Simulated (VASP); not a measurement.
# Where the states of SiC lie

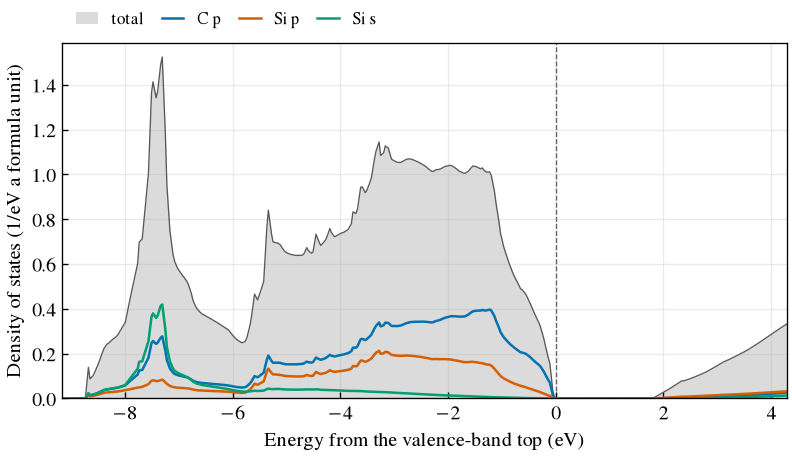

Moissanite 3C (SiC) (space group F4̄3m, No. 216), a = 4.355 Å. Calculated in VASP with the r²SCAN functional (13 × 13 × 13 k-points). The cell was relaxed with r²SCAN. Zero is the top of the valence band.

On the mesh of the run the filled and the empty states are 1.80 eV apart. A run along a band path gives 1.72 eV. From about −8.7 eV up to zero the filled states follow one another without a break and hold 6 electrons a formula unit. The run's other 2 electrons a formula unit lie deeper. Gaps from r²SCAN tend to fall short of measured ones. The curves by orbital count only what lies inside spheres round the atoms.

Run time: 13 s on 2 MPI ranks of Intel Xeon 6975P-C (Granite Rapids), shared host (VASP, SCF and DOS, r2SCAN, SiC, 2 atoms, k-mesh 13×13×13, cutoff 520 eV).
